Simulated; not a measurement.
## Run report: SiO2, single-point calculation

System: SiO2 (Ima2, 12 atoms in the cell).
Method: DFT r2SCAN, scalar-relativistic, plane waves, PAW, no spin polarisation.

The structure derives from a Materials Project entry. It belongs to a series of runs on one base structure; here: band edges sought over the zone.

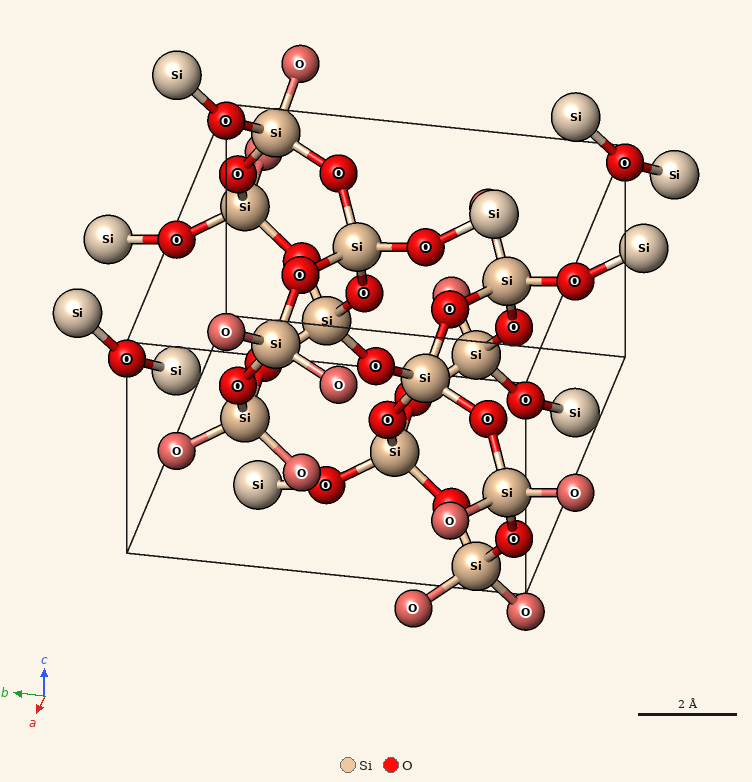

*The structure (ball-and-stick view of the cell 2 times as large as that of the calculation, set on its symmetry axes, seen at an oblique angle; neighbours outside the cell are drawn fainter). An atom can appear more than once, as a periodic image.*

Input
```yaml
crystal:
  lattice:
    - [-4.9594498166, 4.1665139824, 2.4969754158]
    - [4.9594498166, -4.1665139824, 2.4969754158]
    - [4.9594498166, 4.1665139824, -2.4969754158]
  atoms:
    - { symbol: Si, position: [0.8526432112, 0.5953962393, 0.4474998848] }
    - { symbol: Si, position: [0.1478963545, 0.4051433264, 0.5525001152] }
    - { symbol: Si, position: [0.8526432112, 0.9051433264, 0.7572469719] }
    - { symbol: Si, position: [0.1478963545, 0.0953962393, 0.2427530281] }
    - { symbol: O, position: [0.8984611479, 0.7616035336, 0.2675883777] }
    - { symbol: O, position: [0.0789433912, 0.0789433912, 0.0] }
    - { symbol: O, position: [0.4940151559, 0.2616035336, 0.3631423857] }
    - { symbol: O, position: [0.4940151559, 0.6308727702, 0.7324116223] }
    - { symbol: O, position: [0.1248652278, 0.2834597193, 0.3414055085] }
    - { symbol: O, position: [0.9420542108, 0.7834597193, 0.6585944915] }
    - { symbol: O, position: [0.0789433912, 0.5789433912, 0.5] }
    - { symbol: O, position: [0.8984611479, 0.1308727702, 0.6368576143] }
basis:
  ecutwfc: 500
kpoints:
  mp_grid: { grid: [6, 6, 6] }
  band_path: { path: [VBM, CBM], npoints: 2 }
hamiltonian:
  xc: r2scan
scf:
  occupations: { method: gaussian, width: 0.02 }
output:
  forces: true
  stress: true
  eigenvalues: true
checkpoint:
  read: start.run
  write: ck
  compress: false
  write_wavefunctions: false
  write_every: 100000
```

Run on 2 threads of Intel Xeon @ 2.50GHz (Skylake/Cascade Lake), 32 GiB of memory available, shared host.

Launched with:
```bash
dft run input.yaml --threads 2 --pin off --max-ram 5120MiB --backend cpu --events-out ev --progress --plain --runs-dir out
```

Log
```
Engine: dft, x86_64-unknown-linux-gnu
Pseudopotentials: kind: paw
Pseudopotential: Si, paw, valence charge 4, recommended cutoff 500 eV (meta_gga), Si.paw
Pseudopotential: O, paw, valence charge 6, recommended cutoff 500 eV (meta_gga), O.paw
Functional definition: r2SCAN
  parameter k0 = 0.174
  parameter k1 = 0.065
  parameter a1 = 4.9479
  exchange = r2scan_x(k0 = k0, k1 = k1, a1 = a1)
  correlation = r2scan_c
Crystal: 12 atoms, lattice volume = 206.386 Å³
Basis set: ecut = 500 eV, 5241 PW (Γ), exchange–correlation on 216×216×216 points (64 copies of the dense FFT grid, shifted against one another)
Bands: 44, of which v1, the nominal top of the filled ones, is band 32 counted from 1 (31 counted from 0)
Symmetry: 4 space group operations
Space group: Ima2 (ITA 46), of the structure as read, at distance tolerance 5.9e-5 Å
k-points: 46 of 216 (time reversal used)
Non-local potential: Si, projectors of the file, l = 0: 2, l = 1: 2, l = 2: 2
Non-local potential: O, projectors of the file, l = 0: 2, l = 1: 2, l = 2: 1
PAW form: soft (Blöchl's): semilocal exchange-correlation on the pseudo side does not see the compensation charge
PAW frozen core: Si, regenerated for the run's functional (the file was generated under x = pbe(κ = 0.804, μ = 0.2195149727645171), c = pbe(β = 0.06672455060314922))
PAW frozen core: O, regenerated for the run's functional (the file was generated under x = pbe(κ = 0.804, μ = 0.2195149727645171), c = pbe(β = 0.06672455060314922))
PAW one-centre angular grid: Si, 302 points (default); XC on 160 Gauss nodes
PAW one-centre angular grid: O, 302 points (default); XC on 160 Gauss nodes
Initial density: read from a saved state, or passed on in memory by an earlier SCF of this step, an earlier step, the calling program or the single point that the run made first
Stability of the state it starts from, as read at its close in the unpolarized treatment: not read negative (Ritz values of 1 − χ₀K, real part plus size of imaginary part, from 1.0 to 1.1, by its mixing steps under the symmetry group of the SCF that read it)
Initial wavefunctions: pseudopotential atomic-orbital guess
Functional: x = r2scan, c = r2scan; τ floored in thin density (d = 2e-4 eV/Å³)
iter 1 solved again at ethr=2.93e-7 eV; its pass at ethr=3.10e-3 eV (dr2=1.88e-4 eV) is discarded
SCF iter   1: F=—  HF=-7120.157630 eV  |F-HF|=—  |Δ(HF+E_count)|=         —  Δρ=1.91e-6  dr2=4.43e-9  dr2_τ=6.73e-10  ethr=2.93e-7  ⟨swp⟩=4.5  Hψ=16633  notcnv=0
eigensolver tolerance schedule: the retry pair's looser diagonalisation over-reported the residual by 42322.28 of it (diagonalisation noise at an unbounded share of the residual, at the tolerance the schedule requests for it); recorded, not acted on — ethr = c·dr2/N_el stays at c = 1.0e-1
preconditioner: auto → Resta (q_TF=auto, 2.245 Å⁻¹)  ε∞=2.4  [insulator: Δε(μ)=6.515 eV  Ē_g=17.731 eV  σ=0.020 eV  W_gap=1.00  n_scr=40 (ndim 8)  ℏωp=20.7 eV  f_vac=0.338  D(μ)=0.00/eV (n_scr^D=0)  ε∞_Penn≈2.4  vacuum switching on, ρ_ref=2.3e-2 e/Å³]
SCF iter   2: F=—  HF=-7120.157833 eV  |F-HF|=—  |Δ(HF+E_count)|=   2.03e-4  Δρ=1.81e-6  dr2=4.24e-9  dr2_τ=1.17e-9  ethr=6.93e-12  ⟨swp⟩=9.1  Hψ=9868  notcnv=0
SCF iter   3: F=-7120.157833 eV  HF=-7120.157833 eV  |F-HF|=7.67e-10  |Δ(HF+E_count)|=  9.76e-10  Δρ=9.15e-7  dr2=1.04e-9  dr2_τ=1.75e-10  ethr=6.63e-12  ⟨swp⟩=1.0  Hψ=5512  notcnv=0
SCF 1 converged in 3 iterations: F = -7120.157833 eV  dr2 = 1.04e-9
  greatest PAW one-centre occupation: 0.870 electrons in one spin orbital (limit 2), on the O atom at site 11 (counted from 0), in its partial waves of l = 0
NSCF: frozen V_eff on 46 k-points
NSCF: frozen V_eff on 46 k-points
NSCF: frozen V_eff on 46 k-points
NSCF: frozen V_eff on 46 k-points
NSCF: frozen V_eff on 36 k-points
NSCF: frozen V_eff on 10 k-points
NSCF: frozen V_eff on 9 k-points
NSCF: frozen V_eff on 9 k-points
NSCF: frozen V_eff on 4 k-points
NSCF: frozen V_eff on 3 k-points
SCF converged after 3 iterations
Free energy (F): -7120.157833 eV
Harris-Foulkes:  -7120.157833 eV  (|F-HF|=7.67e-10)
Internal energy: -7120.157833 eV  (E = F + TS)
E sigma→0 (E₀):  -7120.157833 eV
Fermi energy:    2.575943 eV
--- Per-component energies (eV) ---
  E_band       = -499.845837
  E_kinetic    = 1622.037651
  E_local      = -5849.279901  (includes V_loc(G=0)·N_el)
  E_nonlocal   = 472.536755
  E_hartree    = 2283.213766
  E_xc         = -800.674753
  E_vxc        = -1060.355353  (∫ρ·V_xc dr)
  E_paw        = -3367.730594  (= ΣΔE_a)
  E_vpaw       = -318.352749  (= ΣTr[D̂ρ^β])
  E_aug_tail   = 0.008300  (compensation charges beyond the density's cutoff)
  E_vtau       = 67.133896  (kinetic-family band-sum trace: ∫τ·v_τ [+ j·A + Jᵃ·Aᵃ] dr)
  E_ewald      = -1479.707798
  E_core_change = -0.561259  (= ΣΔE_core)
  E_smearing   = -0.000000  (= −TS)
  E_closure    = 0.000000  (closes the sum)
  Σ components = -7120.157833   (vs F -7120.157833, Δ=0.00e0)
--- Forces (eV/Å), atoms counted from 1 ---
  atom   1  Si    -0.00533425     0.00310760     0.00386984
  atom   2  Si     0.00533425    -0.00310760     0.00386984
  atom   3  Si     0.00533425     0.00310760     0.00386984
  atom   4  Si    -0.00533425    -0.00310760     0.00386984
  atom   5  O      0.00053336     0.00413192    -0.00104471
  atom   6  O      0.00000000     0.00000000    -0.00467501
  atom   7  O      0.00053336    -0.00413192    -0.00104471
  atom   8  O     -0.00053336    -0.00413192    -0.00104471
  atom   9  O      0.00000000     0.00194189    -0.00097947
  atom  10  O      0.00000000    -0.00194189    -0.00097947
  atom  11  O     -0.00000000     0.00000000    -0.00467501
  atom  12  O     -0.00053336     0.00413192    -0.00104471
  max |Σ_I F_I| component: 8.44e-6 eV/Å
--- Stress (GPa, compression-positive) ---
        0.977078       0.000000       0.000000
        0.000000       0.946451       0.000000
        0.000000       0.000000       0.985174
  P = ⅓ Tr σ = 0.9696 GPa (9.696 kbar)
--- Band table (eV; the first three rows and the last of 46) ---
  k-point 0: bands = ["-21.0694", "-20.1243", "-19.6570", "-19.5615", "-19.0522", "-18.9784", "-18.9730", "-18.9687", "-9.0788", "-8.7731", "-8.3469", "-6.3388", "-6.2353", "-6.0180", "-6.0018", "-5.5159", "-4.1763", "-3.6371", "-3.2683", "-3.0696", "-2.6963", "-2.5504", "-2.5452", "-2.4084", "-2.0422", "-2.0252", "-1.8014", "-1.6877", "-1.6668", "-1.2705", "-1.1191", "-0.9445", "5.8337", "9.1812", "9.3593", "9.6809", "9.8132", "9.9489", "10.0339", "10.1644", "10.4587", "11.0236", "11.3984", "11.6529"]
  k-point 1: bands = ["-21.0384", "-20.2116", "-19.7054", "-19.4600", "-19.0430", "-18.9821", "-18.9743", "-18.9640", "-9.2437", "-8.8172", "-8.0829", "-6.3781", "-6.1988", "-6.0347", "-5.9744", "-5.5604", "-4.1587", "-3.6386", "-3.2738", "-3.0538", "-2.7011", "-2.6277", "-2.5572", "-2.4166", "-2.1630", "-1.9841", "-1.8953", "-1.7106", "-1.4944", "-1.2591", "-1.1032", "-0.9043", "5.9983", "8.7469", "9.3841", "9.6363", "9.7545", "9.9362", "10.1599", "10.4128", "10.6331", "10.8852", "11.3160", "11.6339"]
  k-point 2: bands = ["-20.9594", "-20.3828", "-19.7300", "-19.3548", "-19.0212", "-18.9836", "-18.9774", "-18.9581", "-9.4821", "-8.8218", "-7.7124", "-6.4720", "-6.1145", "-6.0437", "-5.9284", "-5.6760", "-4.1150", "-3.6477", "-3.2574", "-3.0240", "-2.8818", "-2.6821", "-2.5380", "-2.4418", "-2.2423", "-2.0605", "-1.9203", "-1.7506", "-1.3234", "-1.2344", "-1.0455", "-0.8425", "6.4477", "7.9759", "9.4766", "9.5838", "9.7164", "9.9977", "10.2404", "10.5460", "10.7999", "10.8399", "11.1908", "11.6966"]
  k-point 45: bands = ["-20.6627", "-20.6171", "-20.1230", "-19.0212", "-19.0095", "-18.9835", "-18.9704", "-18.9451", "-10.1135", "-8.0883", "-7.1384", "-7.0118", "-6.4360", "-6.0062", "-5.7952", "-5.5334", "-4.0169", "-3.8050", "-3.2616", "-3.1892", "-2.9044", "-2.7680", "-2.6703", "-2.4375", "-2.2003", "-2.1799", "-1.9392", "-1.7669", "-1.3966", "-1.1966", "-0.7345", "-0.7177", "7.7824", "7.9416", "8.2932", "8.6012", "9.5515", "9.8172", "10.7585", "10.9152", "11.0348", "11.2352", "11.2948", "11.4208"]
```

Key numbers

```csv
quantity,value
outcome,converged
space group (tolerance 0.01 Å),Ima2 (46)
electrons treated,64
free energy,−7120.1578 eV
Fermi energy,2.576 eV
gap on the k-point mesh,6.52 eV
gap on the band path,6.52 eV
pressure,0.97 GPa
largest force (length of the vector),0.007 eV/Å
wall time,1.7 min (CPU time 3.4 min)
peak memory,1.2 GiB
```
